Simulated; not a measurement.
## k-point convergence of GW for GaP (F-43m)

Wanted: mesh convergence of the gap correction in GaP (F-43m).

Method: G0W0 on PBE, plane waves, PAW; PAW set soft_1.

## (1) Set-up

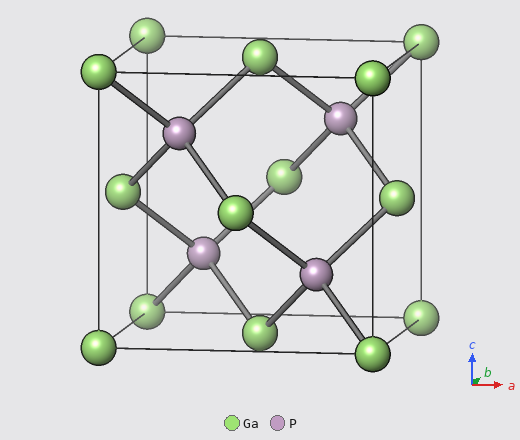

The starting structure, seen slightly off an axis (gallium green, phosphorus pink). This picture shows the conventional cell, with its axes. Bonds to atoms that aren't drawn are left out. Some periodic images of atoms are drawn too.

As a file:

```cif
data_structure
_symmetry_space_group_name_H-M 'P 1'
_symmetry_Int_Tables_number 1
_cell_length_a 3.8541
_cell_length_b 3.8541
_cell_length_c 3.8541
_cell_angle_alpha 60.000
_cell_angle_beta 60.000
_cell_angle_gamma 60.000
_cell_volume 40.48
loop_
_atom_site_label
_atom_site_type_symbol
_atom_site_fract_x
_atom_site_fract_y
_atom_site_fract_z
_atom_site_occupancy
Ga1 Ga 0.00000 0.00000 0.00000 1
P2 P 0.25000 0.25000 0.25000 1
```

The cell and positions come from the Crystallography Open Database and are kept as given unless a step says otherwise.

## (2) The 4×4×4 mesh

G0W0 replaces the xc potential by the self-energy, built once from these orbitals. Only a window of levels is corrected, while the sums run over the empty bands that the input names. This step takes PAW set soft_1 files.

input.yaml reads:

```yaml
crystal:
  lattice:
    - [0.0, 2.72525, 2.72525]
    - [2.72525, 0.0, 2.72525]
    - [2.72525, 2.72525, 0.0]
  atoms:
    - { symbol: Ga, position: [0.0, 0.0, 0.0] }
    - { symbol: P, position: [0.25, 0.25, 0.25] }
kpoints:
  mp_grid: { grid: [4, 4, 4] }
hamiltonian:
  xc: pbe
  pseudopotentials: { kind: paw, paw: { folder: soft_1 } }
scf:
  occupations: { method: fixed }
gw:
  n_empty_bands: 91
  ecut_chi: 100
  qp_bands: [v2, c2]
  qp_kpoints: band_edges
  screening: { model: contour_deformation }
```

The run is started by

```sh
$ dft run input.yaml --threads 3 --pin off --max-ram 92160MiB --backend cuda --events-out ev --progress --plain --runs-dir out --devices 1 --max-vram 13GiB
```

Numbers of over 12 decimals in the logs are rounded to 6 here.

Output:

```text
GPUs: using 1 of 1 available (devices: 1).
Engine: dft, x86_64-unknown-linux-gnu
Pseudopotentials: kind: paw
Pseudopotential: Ga, paw, valence charge 13, recommended cutoff 420 eV (normal), soft_1/Ga.paw
Pseudopotential: P, paw, valence charge 5, recommended cutoff 420 eV (normal), soft_1/P.paw
Functional definition: PBE
  parameter kappa = 0.804
  parameter beta = 0.066725
  exchange = pbe_x(kappa = kappa, mu = beta*pi^2/3)
  correlation = pbe_c(beta = beta)
device memory: the entry about to start is reckoned to put 0.8 GiB on a device that reports 60.9 GiB free (of which the cap on the GPU budget leaves the run 13.0 GiB)
GPU FFT provider: cuFFT
GPU libraries: cuBLAS 13.8.2, cuFFT 12.4.0, cuSOLVER 12.3.4
Crystal: 2 atoms, lattice volume = 40.481 Å³
Basis set: ecut = 420 eV, 749 PW (Γ)
Bands: 13, of which v1, the nominal top of the filled ones, is band 9 counted from 1 (8 counted from 0)
Symmetry: 24 space group operations
Space group: F-43m (ITA 216), of the structure as read, at distance tolerance 3.4e-5 Å
k-points: 8 of 64 (time reversal used)
Non-local potential: Ga, projectors of the file, l = 0: 2, l = 1: 2, l = 2: 3, l = 3: 1
Non-local potential: P, projectors of the file, l = 0: 2, l = 1: 2, l = 2: 1
PAW form: soft (Blöchl's): semilocal exchange-correlation on the pseudo side does not see the compensation charge
PAW one-centre angular grid: Ga, 590 points (default); XC on 64 Gauss nodes
PAW one-centre angular grid: P, 110 points (default); XC on 64 Gauss nodes
Initial density: superposition of atomic densities (chi_scale 0.1, normalization cell, long waves kept (reshape's long-wave potential 0.00 eV rms))
Initial wavefunctions: pseudopotential atomic-orbital guess
GPU buffer pool allocated for 19683 grid points (all kernels)
GPU transforms: local potential and band sums: pruned to the plane-wave sphere, on 25×25×25
Functional: x = pbe(κ = 0.804, μ = 0.219515), c = pbe(β = 0.066725)
SCF iter   1: F=—  HF=-4539.582756 eV  |F-HF|=—  |Δ(HF+E_count)|=         —  Δρ=4.83e-2  dr2=7.84e-1  ethr=3.10e-3  ⟨swp⟩=5.0  Hψ=567  notcnv=0  defer=12
preconditioner: auto → none  [insulator: Δε(μ)=1.933 eV  Ē_g=15.278 eV  n_scr=14 (ndim 8)  ℏωp=24.8 eV  f_vac=0.000  ε∞_Penn≈3.6]
SCF iter   2: F=—  HF=-4539.419843 eV  |F-HF|=—  |Δ(HF+E_count)|=   1.63e-1  Δρ=2.27e-2  dr2=1.13e-1  ethr=3.10e-3  ⟨swp⟩=2.2  Hψ=208  notcnv=0  defer=12
SCF iter   3: F=—  HF=-4539.416708 eV  |F-HF|=—  |Δ(HF+E_count)|=   3.13e-3  Δρ=5.84e-3  dr2=1.30e-2  ethr=6.29e-4  ⟨swp⟩=3.0  Hψ=196  notcnv=0  defer=12
SCF iter   4: F=—  HF=-4539.413568 eV  |F-HF|=—  |Δ(HF+E_count)|=   3.14e-3  Δρ=2.36e-3  dr2=9.31e-4  ethr=7.23e-5  ⟨swp⟩=2.8  Hψ=207  notcnv=0  defer=12
SCF iter   5: F=—  HF=-4539.413110 eV  |F-HF|=—  |Δ(HF+E_count)|=   4.58e-4  Δρ=4.73e-4  dr2=3.79e-5  ethr=5.17e-6  ⟨swp⟩=2.1  Hψ=197  notcnv=0  defer=12
SCF iter   6: F=—  HF=-4539.413136 eV  |F-HF|=—  |Δ(HF+E_count)|=   2.56e-5  Δρ=4.18e-5  dr2=3.13e-7  ethr=2.11e-7  ⟨swp⟩=2.6  Hψ=168  notcnv=0  defer=9
SCF iter   7: F=-4539.413136 eV  HF=-4539.413136 eV  |F-HF|=2.03e-8  |Δ(HF+E_count)|=   2.14e-7  Δρ=5.40e-6  dr2=9.67e-9  ethr=5.56e-10  ⟨swp⟩=5.9  Hψ=607  notcnv=0
SCF 1 converged in 7 iterations: F = -4539.413136 eV  dr2 = 9.67e-9
[...]
device memory: the entry about to start is reckoned to put 1.2 GiB on a device that reports 60.5 GiB free (of which the cap on the GPU budget leaves the run 13.0 GiB)
NSCF: frozen V_eff on 8 k-points
[...]
device memory: the entry about to start is reckoned to put 1.7 GiB on a device that reports 62.0 GiB free (of which the cap on the GPU budget leaves the run 13.0 GiB)
NSCF: frozen V_eff on 8 k-points
G₀W₀ screening: q 1/8
[... further progress lines ...]
device memory: the entry about to start is reckoned to put 0.3 GiB on a device that reports 62.4 GiB free (of which the cap on the GPU budget leaves the run 13.0 GiB)
NSCF: frozen V_eff on 1 k-points
SCF converged after 7 iterations
Free energy (F): -4539.413136 eV
Harris-Foulkes:  -4539.413136 eV  (|F-HF|=2.03e-8)
Internal energy: -4539.413136 eV  (E = F + TS)
E sigma→0 (E₀):  -4539.413136 eV
Fermi energy:    7.117860 eV
--- Per-component energies (eV) ---
  E_band       = -58.048443
  E_kinetic    = 181.323068
  E_local      = -1676.619537  (includes V_loc(G=0)·N_el)
  E_nonlocal   = -59.769862
  E_hartree    = 1015.502396
  E_xc         = -136.399030
  E_vxc        = -117.249295  (∫ρ·V_xc dr)
  E_paw        = -2550.805016  (= ΣΔE_a)
  E_vpaw       = -416.734724  (= ΣTr[D̂ρ^β])
  E_aug_tail   = -0.000212  (compensation charges beyond the density's cutoff)
  E_ewald      = -1312.644944
  E_smearing   = -0.000000  (= −TS)
  E_closure    = 0.000000  (closes the sum)
  Σ components = -4539.413136   (vs F -4539.413136, Δ=0.00e0)
--- Band table (eV; the first three rows and the last of 8) ---
  k-point 0: bands = [... 5 lower, -5.3820, 7.1179, 7.1179, 7.1179, 8.9382, 10.9737, 10.9737, 10.9737]
  k-point 1: bands = [... 5 lower, -4.6050, 3.2313, 6.4509, 6.4509, 9.2578, 11.8315, 11.8315, 13.4605]
  k-point 2: bands = [... 5 lower, -3.3096, 0.4662, 5.9934, 5.9934, 8.7745, 11.8051, 11.8051, 15.3835]
  k-point 7: bands = [... 5 lower, -2.3110, 0.5469, 3.5301, 3.6816, 11.8053, 11.9694, 13.1938, 13.2467]
--- G₀W₀: contour deformation, 6 samples at zero and on the imaginary axis and 2 off it, 64 q-points, 91 empty bands' worth ---
  eigenvalues of the whole cell's RPA ε∞ on this k-mesh (on a slab, of 1 + 4πα/V) = 18.1206, 18.1206, 18.1206; static W/v taken at q = 0 is 0.055186
  bands read: the sum over 100 bands ends inside a degenerate multiplet in 2 slots, whose members it reads at an even weight; the widest, k=0: bands 99 to 101 (counted from 1) at 2/3 each
  gw.qp_kpoints: band_edges: 6 of 8 stored k-points solved, in 1 pass; an edge of the gap read off the rows below is read off those points alone
    valence top: of the k-points left out ik 5 came nearest to being solved in a further pass, in band 9 (counted from 1, as in the quasiparticle table): it holds the edge there only if its correction is more favourable than any solved in that band by at least 1.209 eV; those differ by 0.119 eV
    conduction bottom: of the k-points left out ik 4 came nearest to being solved in a further pass, in band 10 (counted from 1, as in the quasiparticle table): it holds the edge there only if its correction is more favourable than any solved in that band by at least 0.811 eV; those differ by 0.464 eV
    ik  band        ε_KS         Σx   Σc(E_QP)       V_xc       Z   E_QP_lin       E_QP  E_QP is
     0     8      7.1179   -17.4052     1.5572   -15.4017  0.7653     6.6694     6.6717  root
     0     9      7.1179   -17.4052     1.5572   -15.4017  0.7653     6.6694     6.6717  root
     0    10      8.9382   -10.4830    -4.3418   -15.2441  0.7755     9.3598     9.3576  root
     0    11     10.9737    -7.3642    -4.4058   -12.0241  0.7739    11.2292    11.2278  root
     1     8      6.4509   -16.8981     1.7029   -14.7222  0.7625     5.9750     5.9779  root
     1     9      6.4509   -16.8981     1.7029   -14.7222  0.7625     5.9750     5.9779  root
     1    10      9.2578    -8.9959    -4.2147   -13.5197  0.7781     9.5680     9.5668  root
     1    11     11.8315    -7.4055    -4.6455   -12.3040  0.7601    12.0852    12.0845  root
     2     8      5.9934   -16.7896     1.8885   -14.4024  0.7590     5.4910     5.4947  root
     2     9      5.9934   -16.7896     1.8885   -14.4024  0.7590     5.4910     5.4947  root
     2    10      8.7745    -9.1530    -4.0652   -13.4950  0.7812     9.0523     9.0514  root
     2    11     11.8051    -6.9508    -4.6096   -11.7626  0.7629    12.0080    12.0072  root
     3     8      5.4259   -16.3290     1.9941   -13.8128  0.7553     4.8988     4.9037  root
     3     9      5.4259   -16.3290     1.9941   -13.8128  0.7553     4.8988     4.9037  root
[...]
6    11      8.9221    -7.7786    -3.9599   -11.8748  0.7842     9.0586     9.0584  root
     7     8      3.5301   -15.8088     2.6284   -12.5819  0.7317     2.9281     2.9316  root
     7     9      3.6816   -15.0912     2.4370   -12.0887  0.7316     3.1095     3.1161  root
     7    10     11.8053    -7.3015    -4.4163   -11.7716  0.7640    11.8592    11.8591  root
     7    11     11.9694    -8.8398    -5.0277   -14.2955  0.7444    12.3969    12.3973  root
```

Elapsed: 12 s, on 1 × NVIDIA H100 80GB HBM3 (shared by 6 runs) with 3 threads of AMD EPYC 7R13 (Zen 3), shared host; peak memory 1 GiB.

This step gave:

- bands summed: 100
- RPA ε∞ on this mesh (eigenvalues): 18.12, 18.12, 18.12
- plane waves in the screening matrix: 89
- q-points in the mesh: 64
- G0W0 gap on the mesh: 2.030 eV
- k of the valence top: 0, 0, 0
- k of the conduction bottom: 0, -0.5, -0.5
- starting gap on the mesh: 1.629 eV
- Z at the valence top: 0.7653
- Z at the conduction bottom: 0.7917
- least direct G0W0 gap on the computed points: 2.686 eV

The gap on the mesh goes from 1.63 eV to 2.03 eV, a correction of +0.40 eV. Between the two edge states, bare exchange in place of the xc potential would open the gap by 5.81 eV, and correlation takes back 5.41 eV.

## (3) The 6×6×6 mesh

A second mesh at equal bands and cutoff isolates the sampling error.

input.yaml: that of step 2 with these lines changed.

```diff
@@ -9,3 +9,3 @@
 kpoints:
-  mp_grid: { grid: [4, 4, 4] }
+  mp_grid: { grid: [6, 6, 6] }
 hamiltonian:
```

Output:

```text
GPUs: using 1 of 1 available (devices: 1).
[...]
GPU FFT provider: cuFFT
GPU libraries: cuBLAS 13.8.2, cuFFT 12.4.0, cuSOLVER 12.3.4
Crystal: 2 atoms, lattice volume = 40.481 Å³
Basis set: ecut = 420 eV, 749 PW (Γ)
Bands: 13, of which v1, the nominal top of the filled ones, is band 9 counted from 1 (8 counted from 0)
[... 1 set-up line as in the run before ...]
[...]
k-points: 16 of 216 (time reversal used)
[...]
GPU buffer pool allocated for 19683 grid points (all kernels)
[...]
SCF iter   1: F=—  HF=-4539.690141 eV  |F-HF|=—  |Δ(HF+E_count)|=         —  Δρ=4.67e-2  dr2=7.13e-1  ethr=3.10e-3  ⟨swp⟩=5.0  Hψ=1128  notcnv=0  defer=26
[...]
SCF iter   7: F=-4539.539208 eV  HF=-4539.539208 eV  |F-HF|=1.69e-8  |Δ(HF+E_count)|=   1.19e-7  Δρ=5.34e-6  dr2=9.94e-9  ethr=5.56e-10  ⟨swp⟩=6.0  Hψ=1136  notcnv=0
SCF 1 converged in 7 iterations: F = -4539.539208 eV  dr2 = 9.94e-9
[...]
0     8      7.0788   -17.1492     1.2994   -15.4018  0.7659     6.6287     6.6308  root
     0     9      7.0788   -17.1492     1.2994   -15.4018  0.7659     6.6287     6.6308  root
     0    10      8.9069   -10.7786    -4.0361   -15.2416  0.7784     9.3357     9.3337  root
     0    11     10.9607    -7.4683    -4.2813   -12.0284  0.7732    11.2406    11.2395  root
     1     8      6.7076   -16.8314     1.3878   -14.9800  0.7645     6.2416     6.2440  root
     1     9      6.7076   -16.8314     1.3878   -14.9800  0.7645     6.2416     6.2440  root
     1    10      9.4924    -9.4843    -4.0573   -13.9014  0.7773     9.8537     9.8521  root
     1    11     11.5091    -7.5971    -4.4551   -12.3422  0.7660    11.8006    11.7993  root
[...]
12     8      4.3940   -16.0083     2.2687   -13.1681  0.7422     3.8162     3.8226  root
    12     9      4.3940   -16.0083     2.2687   -13.1681  0.7422     3.8162     3.8226  root
    12    10      8.7295    -6.9039    -3.6981   -10.5911  0.7928     8.7185     8.7185  root
    12    11      8.9004    -7.9337    -3.7983   -11.8975  0.7852     9.0662     9.0659  root
[key lines of the parts left out:]
SCF converged after 7 iterations
Free energy (F): -4539.539208 eV
Fermi energy:    7.078763 eV
```

Elapsed: 14 s, on 1 × NVIDIA H100 80GB HBM3 (shared by 6 runs) with 3 threads; peak memory 1 GiB.

Numbers from this step:

```
bands summed                                 : 100
RPA ε∞ on this mesh (eigenvalues)            : 12.16, 12.16, 12.16
plane waves in the screening matrix          : 89
q-points in the mesh                         : 216
G0W0 gap on the mesh                         : 2.088 eV
k of the valence top                         : 0, 0, 0
k of the conduction bottom                   : 0, -0.5, -0.5
starting gap on the mesh                     : 1.651 eV
Z at the valence top                         : 0.7659
Z at the conduction bottom                   : 0.7928
least direct G0W0 gap on the computed points : 2.703 eV
```

Against the run with 4×4×4 mesh, 91 empty bands, screening to 100 eV, PAW set soft_1 files, the gap moves by +0.06 eV, while the start moved by +0.02 eV.

## (4) The 8×8×8 mesh

input.yaml: that of step 3 with these lines changed.

```diff
@@ -9,3 +9,3 @@
 kpoints:
-  mp_grid: { grid: [6, 6, 6] }
+  mp_grid: { grid: [8, 8, 8] }
 hamiltonian:
```

Output:

```text
GPUs: using 1 of 1 available (devices: 1).
[...]
GPU FFT provider: cuFFT
GPU libraries: cuBLAS 13.8.2, cuFFT 12.4.0, cuSOLVER 12.3.4
Crystal: 2 atoms, lattice volume = 40.481 Å³
Basis set: ecut = 420 eV, 749 PW (Γ)
Bands: 13, of which v1, the nominal top of the filled ones, is band 9 counted from 1 (8 counted from 0)
[... 1 set-up line as in the run before ...]
[...]
k-points: 29 of 512 (time reversal used)
[...]
1    11     11.3078    -7.6091    -4.3577   -12.2610  0.7690    11.6033    11.6020  root
[...]
28     8      3.4983   -15.8333     2.6291   -12.5978  0.7238     2.8826     2.8920  root
    28     9      3.6532   -15.1090     2.4172   -12.1052  0.7317     3.0577     3.0667  root
    28    10     11.7736    -7.2908    -4.3894   -11.7845  0.7629    11.8781    11.8778  root
    28    11     11.9366    -8.8443    -5.0063   -14.3072  0.7394    12.3980    12.3932  root
[key lines of the parts left out:]
SCF converged after 7 iterations
Free energy (F): -4539.552902 eV
Fermi energy:    7.072455 eV
```

It took 24 s on 1 × NVIDIA H100 80GB HBM3 (shared by 6 runs) with 3 threads; peak memory 1.1 GiB; 31 s of CPU time.

Numbers from this step:

| Property | Result |
| --- | --- |
| bands summed | 100 |
| RPA ε∞ on this mesh (eigenvalues) | 10.53, 10.53, 10.53 |
| plane waves in the screening matrix | 89 |
| G0W0 gap on the mesh | 2.103 eV |
| k of the valence top | 0, 0, 0 |
| k of the conduction bottom | 0, -0.5, -0.5 |
| starting gap on the mesh | 1.642 eV |
| least direct G0W0 gap on the computed points | 2.706 eV |

Against the run with 6×6×6 mesh, 91 empty bands, screening to 100 eV, PAW set soft_1 files, the gap moves by +0.015 eV.

## (5) The 10×10×10 mesh

input.yaml: that of step 4 with these lines changed.

```diff
@@ -9,3 +9,3 @@
 kpoints:
-  mp_grid: { grid: [8, 8, 8] }
+  mp_grid: { grid: [10, 10, 10] }
 hamiltonian:
```

Output:

```text
GPUs: using 1 of 1 available (devices: 1).
[...]
GPU FFT provider: cuFFT
GPU libraries: cuBLAS 13.8.2, cuFFT 12.4.0, cuSOLVER 12.3.4
Crystal: 2 atoms, lattice volume = 40.481 Å³
Basis set: ecut = 420 eV, 749 PW (Γ)
Bands: 13, of which v1, the nominal top of the filled ones, is band 9 counted from 1 (8 counted from 0)
[... 1 set-up line as in the run before ...]
[...]
k-points: 47 of 1000 (time reversal used)
[...]
1    11     11.1949    -7.5960    -4.3080   -12.1975  0.7712    11.4898    11.4884  root
[...]
46     8      3.5728   -15.8281     2.5843   -12.6410  0.7251     2.9605     2.9700  root
    46     9      3.7113   -15.1610     2.3939   -12.1819  0.7316     3.1172     3.1262  root
    46    10     11.1585    -7.2702    -4.2618   -11.6404  0.7714    11.2671    11.2669  root
    46    11     11.3221    -8.3141    -4.6115   -13.2785  0.7575    11.6774    11.6751  root
[key lines of the parts left out:]
SCF converged after 7 iterations
Free energy (F): -4539.554896 eV
Fermi energy:    7.071251 eV
```

Elapsed: 43 s, on 1 × NVIDIA H100 80GB HBM3 (shared by 6 runs) with 3 threads; peak memory 1.2 GiB; 76 s of CPU time.

This step gave:

- bands summed: 100
- RPA ε∞ on this mesh (eigenvalues): 10.02, 10.02, 10.02
- plane waves in the screening matrix: 89
- G0W0 gap on the mesh: 2.106 eV
- k of the valence top: 0, 0, 0
- k of the conduction bottom: 0, -0.5, -0.5
- starting gap on the mesh: 1.605 eV
- least direct G0W0 gap on the computed points: 2.705 eV

Against the run with 8×8×8 mesh, 91 empty bands, screening to 100 eV, PAW set soft_1 files, the gap moves by +0.003 eV, while the start moved by −0.04 eV.

## (6) The meshes together

Times are wall times on 1 × NVIDIA H100 80GB HBM3 (shared by 6 runs) with 3 threads of AMD EPYC 7R13 (Zen 3), shared host, good to a factor of about two.

| mesh | points | irreducible | start (eV) | G0W0 (eV) | shift (eV) | RPA ε∞ (mean) | time |
| --- | --- | --- | --- | --- | --- | --- | --- |
| 4×4×4 | 64 | 8 | 1.629 | 2.030 | +0.401 | 18.12 | 12 s |
| 6×6×6 | 216 | 16 | 1.651 | 2.088 | +0.437 | 12.16 | 14 s |
| 8×8×8 | 512 | 29 | 1.642 | 2.103 | +0.460 | 10.53 | 24 s |
| 10×10×10 | 1000 | 47 | 1.605 | 2.106 | +0.501 | 10.02 | 43 s |

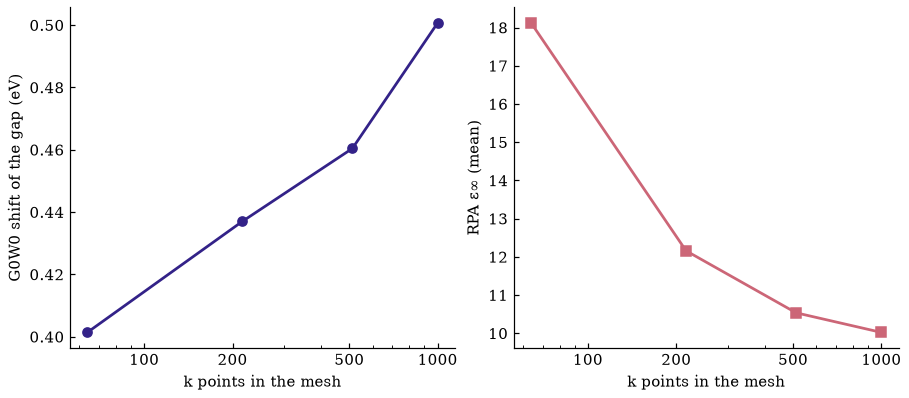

Shift and screening against the mesh.

## (7) Outcome

| Property | Result |
| --- | --- |
| 4×4×4 | 2.030 eV (shift +0.401) |
| 6×6×6 | 2.088 eV (shift +0.437) |
| 8×8×8 | 2.103 eV (shift +0.460) |
| 10×10×10 | 2.106 eV (shift +0.501) |
| settings | PBE start, 91 empty bands, 100 eV |

What this shows: The shift is +0.40 eV on 4×4×4 and +0.50 eV on 10×10×10; the last step moves it by +0.040 eV. The RPA ε∞ (mean) ranges from 10.02 to 18.12 and ends at 10.02; the coarsest mesh overstates it. On 10×10×10 the states that bound the G0W0 gap lie 1.655 eV apart in the start, so part of the shift is a change of edge. From 64 to 1000 points the time grows 3.5-fold. Bands and cutoff are modest here, so the values stand off the basis limit. The many-body steps are scalar-relativistic: spin-orbit coupling is not in them.

[Paths, hosts, dates, memory and timing lines, banners, echoed tables and standing remarks are left out of the program output.]

[Logs are printed without paths, hosts, clocks, repeated set-up lines and the standing remarks that a program may print on its own settings, such as how far it seeks lower states.]

[Runs of the session that timed out or met a known fault of the program may be left out.]

[Cells called generated may have been cut or substituted from an entry of the Crystallography Open Database or the Materials Project.]

[Hosts, paths, dates, database ids (printed as entryN), source tags and the programs' standing remarks are cut or masked in the printed files.]
